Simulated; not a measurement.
## Single-point calculation, with input and output: H₂SeBr (charge −1)

H₂SeBr, charge −1, computed with RHF-CCSD(T), frozen core/def2-TZVPPD.

The geometry: rigid move from PBE0-D4/def2-TZVP.

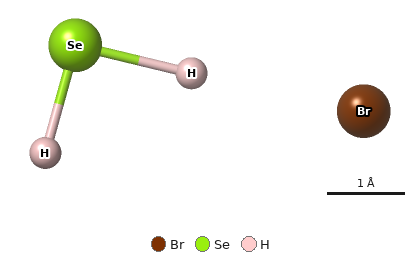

**Figure 1.** The input geometry (ball-and-stick view, seen on its broad side).

**The input**
```yaml
crystal:
  periodic: [false, false, false]
  atoms:
    - {symbol: Br, position_ang: [-0.635304, -1.339889, -1.855778]}
    - {symbol: Se, position_ang: [0.528393, 1.242616, 0.793108]}
    - {symbol: H, position_ang: [0.251452, 0.329801, 1.907539]}
    - {symbol: H, position_ang: [0.054344, 0.186823, -0.263908]}
basis:
  gaussian: {orbitals: "def2-TZVPPD.json"}
total_charge: -1
correlation: {method: ccsd_t}
```

Hardware: 2 CPU threads, shared host.

Launch command:
```bash
dft run in.yaml --threads 2 --pin off --events-out ev --progress --plain --max-ram 5222MiB
```

**What the program printed**
```
Functional definition: HF
  name "HF"
  cite "Fock, Z. Phys. 61, 126 (1930) doi:10.1007/BF01340294"
  parent pbe
  exchange = exact_x
  correlation = 0
898 factors; integrals over basis functions are off by at most 7.9e-4 eV
mean field evaluation 1: about -135334.9432 eV, gradient 1.4e1 eV
mean field evaluation 2: about -135334.9806 eV, gradient 1.4e1 eV
mean field evaluation 4: about -135335.7942 eV, gradient 1.7e0 eV
mean field evaluation 8: about -135335.8124 eV, gradient 1.6e-1 eV
mean field evaluation 16: about -135335.8127 eV, gradient 9.4e-7 eV
mean field evaluation 32: about -135335.8127 eV, gradient 2.8e-5 eV
mean field -135335.81265706 eV, -4973.4993812385 hartree, gradient 9.4e-7 eV, S^2 0.000000; 1 other end points of the search recorded, 0 dependent functions left out
18 core orbitals not correlated: weight in the atoms' cores, before any rotation towards them, 1.000 or more for the frozen orbitals, at most 0.000 for the correlated occupied ones
reference -135335.81265706 eV, -4973.4993812385 hartree; 18, 18 occupied and 112, 112 virtual orbitals, 898 factors
second order -15.87537751 eV of doubles, -0.00000000 eV of singles
cycle   1  -15.91947652 eV  change   -4.4e-2 eV  update   7.4e-2
cycle   2  -16.30346726 eV  change   -3.8e-1 eV  update   2.1e-2
cycle   3  -16.33563825 eV  change   -3.2e-2 eV  update   9.9e-3
cycle   4  -16.32486987 eV  change    1.1e-2 eV  update   2.7e-3
cycle   5  -16.32481867 eV  change    5.1e-5 eV  update   1.3e-3
cycle   6  -16.32500476 eV  change   -1.9e-4 eV  update   4.4e-4
cycle   7  -16.32473952 eV  change    2.7e-4 eV  update   1.8e-4
cycle   8  -16.32468751 eV  change    5.2e-5 eV  update   6.8e-5
cycle   9  -16.32471994 eV  change   -3.2e-5 eV  update   2.4e-5
```

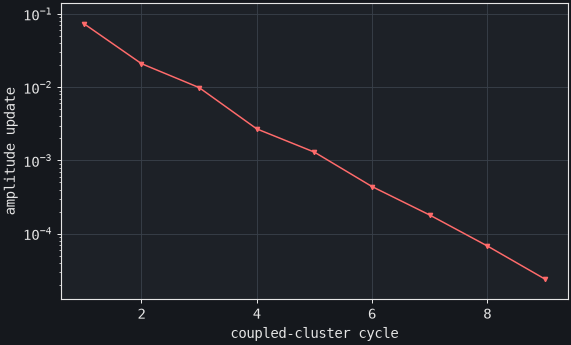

**Figure 2.** Convergence of the coupled-cluster equations: amplitude update against the coupled-cluster cycle. The residual falls at every step.

```
perturbative correction -0.56567717 eV, -0.0207882526 hartree
Total energy: -135352.70305417 eV, -4974.1200918836 hartree
```

**Results in brief**

- outcome: converged
- total energy: −135352.7031 eV
- mean-field energy: −135335.8127 eV
- CCSD correlation: −16.3247 eV
- (T) correction: −0.5657 eV
- T1 diagnostic: 0.008
- SCF solution under orbital rotations: stable
- wall time: 15 s (CPU time 29 s)
- peak memory: 0.7 GiB
